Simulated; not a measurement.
Single-point calculation, with input and output: ZrO2

ZrO2 (Pca2₁, 12 atoms in the cell), computed with DFT LDA, scalar-relativistic, plane waves, PAW, PAW set soft_1, no spin polarisation.

The structure derives from an entry of the Crystallography Open Database. Figures and captions count atoms from 1; the log counts them from 0 in places.

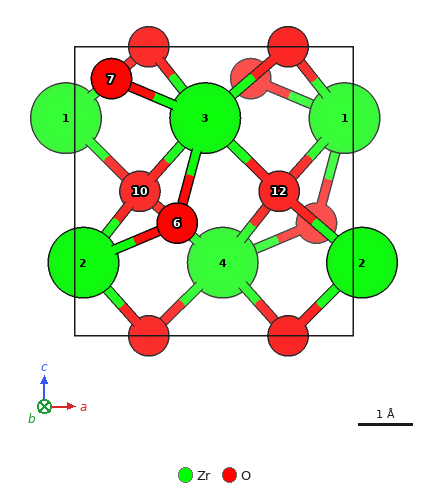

*The input geometry (ball-and-stick view of the cell of the calculation, along the b axis; atoms are numbered from 1 in the order of the input).*

Near neighbours in the crystal (not all of them lie inside the picture): Zr has 7 O at 2.04 to 2.29 Å; O has 3 Zr at 2.04 to 2.26 Å; O has 4 Zr at 2.18 to 2.29 Å.

Input:
```yaml
crystal:
  lattice:
    - [5.2206723405, 0.0, 0.0]
    - [0.0, 5.0219863487, 0.0]
    - [0.0, 0.0, 5.4173168536]
  atoms:
    - { symbol: Zr, position: [0.9685897883, 0.7322953054, 0.7534542662] }
    - { symbol: Zr, position: [0.0314102117, 0.2677046946, 0.2534542662] }
    - { symbol: Zr, position: [0.4685897883, 0.2677046946, 0.7534542662] }
    - { symbol: Zr, position: [0.5314102117, 0.7322953054, 0.2534542662] }
    - { symbol: O, position: [0.6319809263, 0.9283033979, 0.8902034224] }
    - { symbol: O, position: [0.3680190737, 0.0716966021, 0.3902034224] }
    - { symbol: O, position: [0.1319809263, 0.0716966021, 0.8902034224] }
    - { symbol: O, position: [0.8680190737, 0.9283033979, 0.3902034224] }
    - { symbol: O, position: [0.7659258787, 0.4605949901, 0.0003423114] }
    - { symbol: O, position: [0.2340741213, 0.5394050099, 0.5003423114] }
    - { symbol: O, position: [0.2659258787, 0.5394050099, 0.0003423114] }
    - { symbol: O, position: [0.7340741213, 0.4605949901, 0.5003423114] }
basis:
  ecutwfc: 520.0
kpoints:
  mp_grid: { grid: [6, 6, 6] }
hamiltonian:
  xc: lda
  pseudopotentials: { kind: paw, paw: { folder: soft_1 } }
scf:
  occupations: { method: gaussian, width: 0.05 }
output:
  forces: true
  stress: true
  eigenvalues: true
  write_density: true
  write_potential: true
  elf: true
  volumetric_format: npy
```

Machine: 4 threads of AMD EPYC (Zen 5), 32 GiB of memory available, shared host.

Run as:
```bash
dft run input.yaml --threads 4 --pin off --max-ram 8192MiB --backend cpu --events-out ev --progress --plain --runs-dir out
```

What the program printed:
```
Warning: [file] the record states the generating functional pbe (its physics header spells it `PBE`), which answers neither for hamiltonian.xc's functional nor for the lda family's — results may be inconsistent (PPs are generated against a specific XC)
Warning: [file] the record states the generating functional pbe (its physics header spells it `PBE`), which answers neither for hamiltonian.xc's functional nor for the lda family's — results may be inconsistent (PPs are generated against a specific XC)
Engine: dft, x86_64-unknown-linux-gnu
Pseudopotentials: kind: paw
Pseudopotential: Zr, paw, valence charge 12, recommended cutoff 420 eV (normal), [file]
Pseudopotential: O, paw, valence charge 6, recommended cutoff 420 eV (normal), [file]
Functional definition: SPW92
  exchange = slater_x
  correlation = pw_c
Crystal: 12 atoms, lattice volume = 142.032 Å³
Basis set: ecut = 520 eV, 3833 PW (Γ)
Bands: 60, of which v1, the nominal top of the filled ones, is band 48 counted from 1 (47 counted from 0)
Symmetry: 4 space group operations
Space group: Pca21 (ITA 29), of the structure as read, at distance tolerance 5.2e-5 Å
k-points: 64 of 216 (time reversal used)
Non-local potential: Zr, projectors of the file, l = 0: 3, l = 1: 2, l = 2: 2, l = 3: 1
Non-local potential: O, projectors of the file, l = 0: 2, l = 1: 2, l = 2: 1
PAW form: soft (Blöchl's): semilocal exchange-correlation on the pseudo side does not see the compensation charge
PAW frozen core: Zr, regenerated for the run's functional, and the local potential with it (the file was generated under x = pbe(κ = 0.804, μ = 0.2195149727645171), c = pbe(β = 0.06672455060314922))
PAW frozen core: O, regenerated for the run's functional, and the local potential with it (the file was generated under x = pbe(κ = 0.804, μ = 0.2195149727645171), c = pbe(β = 0.06672455060314922))
PAW one-centre angular grid: Zr, 590 points (default); XC on 64 Gauss nodes
PAW one-centre angular grid: O, 110 points (default); XC on 64 Gauss nodes
Initial density: superposition of atomic densities (chi_scale 0.1, normalization cell, long waves kept (reshape's long-wave potential 0.01 eV rms))
Initial wavefunctions: pseudopotential atomic-orbital guess
Functional: x = slater, c = lda
SCF iter   1: F=—  HF=-20774.080297 eV  |F-HF|=—  |Δ(HF+E_count)|=         —  Δρ=5.01e-2  dr2=2.79e0  ethr=3.10e-3  ⟨swp⟩=5.7  Hψ=13945  notcnv=0
preconditioner: auto → Resta (q_TF=auto, 2.556 Å⁻¹)  ε∞=4.2  [insulator: Δε(μ)=3.387 eV  Ē_g=16.350 eV  σ=0.050 eV  W_gap=1.00  n_scr=32 (ndim 8)  ℏωp=29.2 eV  f_vac=0.000  D(μ)=0.00/eV (n_scr^D=0)  ε∞_Penn≈4.2]
SCF iter   2: F=—  HF=-20773.802474 eV  |F-HF|=—  |Δ(HF+E_count)|=   2.78e-1  Δρ=2.91e-2  dr2=9.04e-1  ethr=2.91e-3  ⟨swp⟩=2.0  Hψ=4841  notcnv=0  defer=343
SCF iter   3: F=—  HF=-20773.673790 eV  |F-HF|=—  |Δ(HF+E_count)|=   1.29e-1  Δρ=1.08e-2  dr2=1.67e-1  ethr=9.42e-4  ⟨swp⟩=2.6  Hψ=6249  notcnv=0  defer=343
SCF iter   4: F=—  HF=-20773.638269 eV  |F-HF|=—  |Δ(HF+E_count)|=   3.55e-2  Δρ=2.87e-3  dr2=9.22e-3  ethr=1.74e-4  ⟨swp⟩=2.0  Hψ=5913  notcnv=0  defer=343
SCF iter   5: F=—  HF=-20773.639072 eV  |F-HF|=—  |Δ(HF+E_count)|=   8.02e-4  Δρ=7.86e-4  dr2=7.11e-4  ethr=9.61e-6  ⟨swp⟩=2.2  Hψ=5259  notcnv=0  defer=343
SCF iter   6: F=—  HF=-20773.639143 eV  |F-HF|=—  |Δ(HF+E_count)|=   7.18e-5  Δρ=6.12e-4  dr2=4.35e-4  ethr=7.40e-7  ⟨swp⟩=2.0  Hψ=5597  notcnv=0  defer=343
SCF iter   7: F=—  HF=-20773.639065 eV  |F-HF|=—  |Δ(HF+E_count)|=   7.88e-5  Δρ=1.06e-4  dr2=1.36e-5  ethr=4.53e-7  ⟨swp⟩=2.0  Hψ=4991  notcnv=0  defer=343
SCF iter   8: F=—  HF=-20773.638919 eV  |F-HF|=—  |Δ(HF+E_count)|=   1.45e-4  Δρ=1.45e-5  dr2=2.75e-7  ethr=1.42e-8  ⟨swp⟩=2.0  Hψ=5210  notcnv=0  defer=343
SCF iter   9: F=-20773.638919 eV  HF=-20773.638919 eV  |F-HF|=2.33e-10  |Δ(HF+E_count)|=   4.30e-8  Δρ=1.57e-6  dr2=3.17e-9  ethr=1.04e-10  ⟨swp⟩=17.0  Hψ=28768  notcnv=0
SCF 1 converged in 9 iterations: F = -20773.638919 eV  dr2 = 3.17e-9
  greatest PAW one-centre occupation: 0.993 electrons in one spin orbital (limit 2), on the Zr atom at site 3 (counted from 0), in its partial waves of l = 0
```

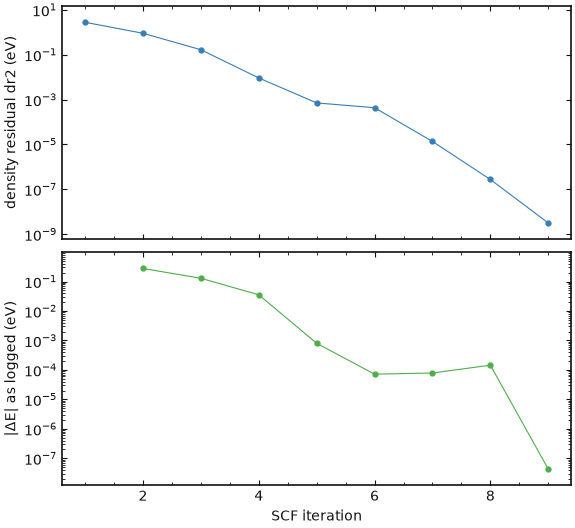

*Convergence of the self-consistent field: density residual dr2 and size of the energy change against the SCF iteration.*

The residual falls at every step.

```
SCF converged after 9 iterations
Free energy (F): -20773.638919 eV
Harris-Foulkes:  -20773.638919 eV  (|F-HF|=2.33e-10)
Internal energy: -20773.638919 eV  (E = F + TS)
E sigma→0 (E₀):  -20773.638919 eV
Fermi energy:    11.892552 eV
--- Per-component energies (eV) ---
  E_band       = -396.112916
  E_kinetic    = 2595.295319
  E_local      = -4772.186306  (includes V_loc(G=0)·N_el)
  E_nonlocal   = 737.341641
  E_hartree    = 1618.880855
  E_xc         = -1179.193865
  E_vxc        = -1456.198899  (∫ρ·V_xc dr)
  E_paw        = -12644.276365  (= ΣΔE_a)
  E_vpaw       = -738.128177  (= ΣTr[D̂ρ^β])
  E_aug_tail   = 0.001662  (compensation charges beyond the density's cutoff)
  E_ewald      = -7131.758832
  E_core_change = 2.256972  (= ΣΔE_core)
  E_smearing   = -0.000000  (= −TS)
  E_closure    = -0.000000  (closes the sum)
  Σ components = -20773.638919   (vs F -20773.638919, Δ=0.00e0)
--- Forces (eV/Å), atoms counted from 1 ---
  atom   1  Zr    -0.08951348    -0.09064105     0.00496130
  atom   2  Zr     0.08951348     0.09064105     0.00496130
  atom   3  Zr    -0.08951348     0.09064105     0.00496130
  atom   4  Zr     0.08951348    -0.09064105     0.00496130
  atom   5  O      0.08740945     0.21955154    -0.05626707
  atom   6  O     -0.08740945    -0.21955154    -0.05626707
  atom   7  O      0.08740945    -0.21955154    -0.05626707
  atom   8  O     -0.08740945     0.21955154    -0.05626707
  atom   9  O      0.10446715     0.02057537     0.05130641
  atom  10  O     -0.10446715    -0.02057537     0.05130641
  atom  11  O      0.10446715    -0.02057537     0.05130641
  atom  12  O     -0.10446715     0.02057537     0.05130641
  max |Σ_I F_I| component: 2.54e-6 eV/Å
--- Stress (GPa, compression-positive) ---
       -9.851982       0.000000       0.000000
        0.000000     -11.206919       0.000000
        0.000000       0.000000     -27.631469
  P = ⅓ Tr σ = -16.2301 GPa (-162.301 kbar)
--- Band table (eV; the first three rows and the last of 64) ---
  k-point 0: bands = ["-37.4765", "-37.4310", "-37.4236", "-37.4229", "-16.0145", "-16.0118", "-16.0027", "-15.6931", "-15.6378", "-15.5674", "-15.5639", "-15.5260", "-15.5227", "-15.4366", "-15.4115", "-15.3949", "-7.1654", "-5.9715", "-5.9501", "-5.9426", "-5.4075", "-5.2120", "-5.1601", "-4.9968", "5.0767", "5.2180", "5.2311", "5.7034", "5.9033", "6.0034", "7.1642", "7.2838", "7.2892", "7.3955", "7.5910", "8.0589", "8.2303", "8.2349", "8.3912", "8.4702", "8.6635", "8.7519", "8.9473", "9.1029", "9.3518", "10.0091", "10.1513", "10.1682", "14.0008", "14.5385", "14.5472", "14.9161", "14.9321", "14.9499", "15.0638", "15.3450", "15.7554", "15.7951", "16.0533", "16.2927"]
  k-point 1: bands = ["-37.4735", "-37.4341", "-37.4236", "-37.4229", "-15.9933", "-15.9860", "-15.9805", "-15.7207", "-15.6587", "-15.5703", "-15.5604", "-15.5251", "-15.5083", "-15.4434", "-15.4314", "-15.4188", "-7.0654", "-5.9623", "-5.9577", "-5.9431", "-5.4489", "-5.2116", "-5.1679", "-5.0425", "5.1731", "5.1802", "5.3962", "5.7471", "5.9662", "6.2108", "7.0045", "7.0360", "7.2026", "7.4351", "7.4842", "7.9868", "8.1273", "8.2326", "8.4046", "8.4399", "8.4699", "8.6629", "9.0755", "9.2965", "9.3859", "9.9829", "10.1172", "10.1274", "13.9801", "14.5401", "14.6085", "14.8839", "14.9524", "15.0590", "15.0753", "15.0810", "15.8908", "16.0036", "16.1881", "16.3283"]
  k-point 2: bands = ["-37.4652", "-37.4425", "-37.4234", "-37.4231", "-15.9384", "-15.9366", "-15.9024", "-15.7886", "-15.7060", "-15.5717", "-15.5623", "-15.5534", "-15.4915", "-15.4761", "-15.4605", "-15.4378", "-6.7948", "-6.1068", "-5.9419", "-5.9301", "-5.4511", "-5.2096", "-5.1857", "-5.1660", "5.2033", "5.4079", "5.8372", "5.8537", "6.1826", "6.5299", "6.6624", "6.6886", "6.8208", "7.3667", "7.5151", "7.5530", "7.9816", "8.0795", "8.2011", "8.3617", "8.4275", "8.6763", "9.2813", "9.4401", "9.6061", "9.9321", "10.0482", "10.0538", "13.9365", "14.3247", "14.5765", "14.7694", "15.0994", "15.1247", "15.1397", "15.1733", "16.1281", "16.2291", "16.2366", "16.3298"]
  k-point 63: bands = ["-37.4384", "-37.4384", "-37.4384", "-37.4384", "-15.9980", "-15.9980", "-15.9980", "-15.9980", "-15.5021", "-15.5021", "-15.5021", "-15.5021", "-15.4560", "-15.4560", "-15.4560", "-15.4560", "-6.2725", "-6.2725", "-6.2725", "-6.2725", "-5.1772", "-5.1772", "-5.1772", "-5.1772", "6.1269", "6.1269", "6.1269", "6.1269", "6.4614", "6.4614", "6.4614", "6.4614", "7.4068", "7.4068", "7.4068", "7.4068", "8.1157", "8.1157", "8.1157", "8.1157", "8.7552", "8.7552", "8.7552", "8.7552", "9.3607", "9.3607", "9.3607", "9.3607", "13.9285", "13.9285", "13.9285", "13.9285", "15.0012", "15.0012", "15.0012", "15.0012", "15.8324", "15.8324", "15.8324", "15.8324"]
```

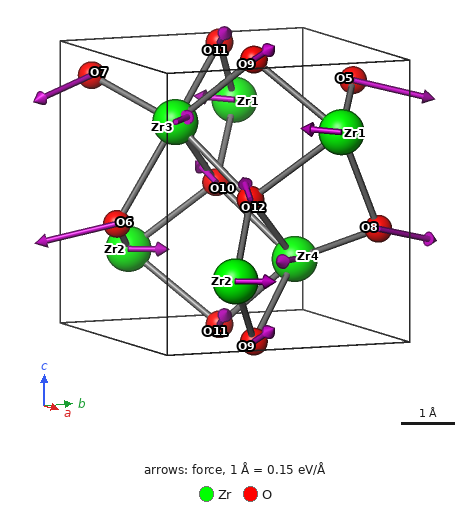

*Forces on the atoms as pink arrows (ball-and-stick view of the cell of the calculation, seen slightly off an axis; atoms are numbered from 1 in the order of the input).*

The largest act on O5, O6, O7, O8 (0.24 eV/Å); all 4 Zr atoms (0.13 eV/Å); O9, O10, O11, O12 (0.12 eV/Å). The geometry is not a stationary point of this energy.

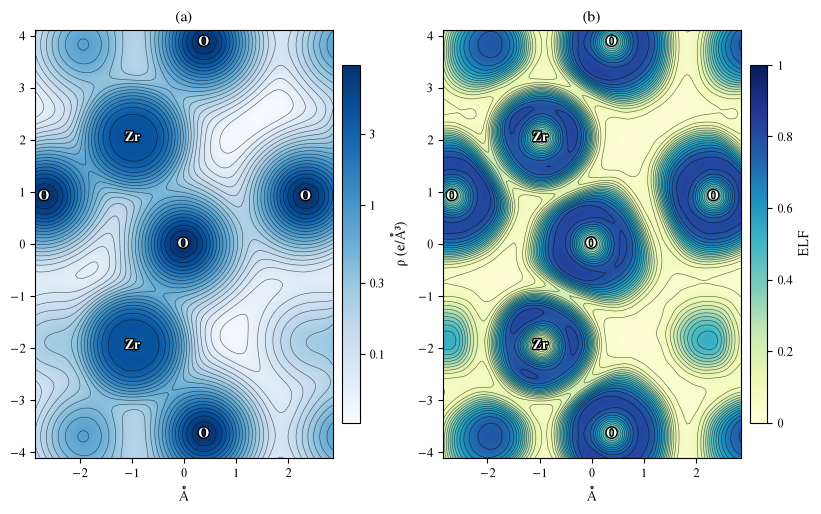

*(a) valence electron density; (b) ELF on the (101) plane of the conventional cell.*

Zr–O (2.04 Å): ρ is about 0.79 e/Å³ halfway; the ELF peaks at about 0.80 in the valence shell of O, 0.6 Å from its nucleus, and drops to about 0.25 between the two atoms. Zr–O (2.29 Å): ρ at the midpoint is about 0.44 e/Å³; the ELF peaks at about 0.85 in the valence shell of O, 0.6 Å from its nucleus, and drops to about 0.15 between the two atoms. Away from the nuclei the density in this plane falls to 0.03 e/Å³ at its lowest. The strong features right at Zr lie inside the PAW spheres (semicore, d or f shells) and say nothing about bonding. Core electrons are frozen (PAW), so the fields are smoothed inside the atomic spheres.

Summary:

```csv
quantity,value
outcome,converged
space group (tolerance 0.01 Å),Pca2₁ (29)
electrons treated,96
free energy,−20773.6389 eV
Fermi energy,11.893 eV
gap on the k-point mesh,3.45 eV
pressure,−16.23 GPa
largest force (length of the vector),0.243 eV/Å
wall time,6 s (CPU time 23 s)
peak memory,0.91 GiB
```

Notes:

The program warns: the PAW datasets were made with another functional.
